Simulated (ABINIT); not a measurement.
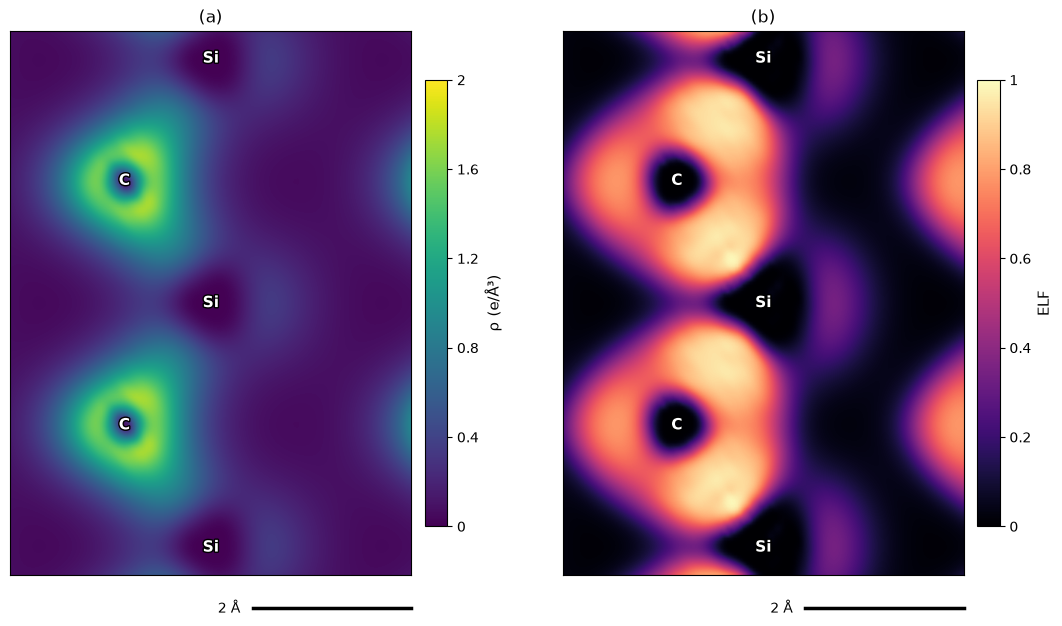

Figure. SiC. (a) valence pseudo-density; (b) ELF on the (011) plane of the conventional cell.

Space group F-43m.

Method: ABINIT, Kohn-Sham DFT of a periodic cell, TB-mBJ, HGH LDA.

The density is the valence pseudo-density of a pseudopotential calculation; it isn't the true density close to the nuclei.

```yaml
crystal:
  lattice:
    - [4.35800, 0.00000, 0.00000]
    - [0.00000, 0.00000, -4.35800]
    - [0.00000, 4.35800, 0.00000]
  atoms:
    - { symbol: Si, position: [0.50000, 0.50000, 0.00000] }
    - { symbol: Si, position: [0.00000, 0.50000, 0.50000] }
    - { symbol: Si, position: [0.00000, 0.00000, 0.00000] }
    - { symbol: Si, position: [0.50000, 0.00000, 0.50000] }
    - { symbol: C, position: [0.75000, 0.75000, 0.25000] }
    - { symbol: C, position: [0.25000, 0.75000, 0.75000] }
    - { symbol: C, position: [0.25000, 0.25000, 0.25000] }
    - { symbol: C, position: [0.75000, 0.25000, 0.75000] }
```

### What do the fields say about this system?

The section cuts through Si and C sites. Si–C (1.89 Å): ρ is about 0.99 e/Å³ halfway; the ELF peaks at about 1 between the atoms: a shared electron pair. Between the atoms the lowest density in this plane is 0.05 e/Å³.

### Does the calculation make it a metal, or give it a gap?

It is gapped, with a Kohn–Sham gap of 2.1 eV on the k-point mesh, an upper bound to the gap of this method.

Run time: the TB-mBJ band structure behind this (2 atoms in its input) took 7.6 min of wall time on one thread of Arm Neoverse V1. Launch command: `abinit run.abi > log 2>&1`. The host was shared with other jobs, which can slow a run.
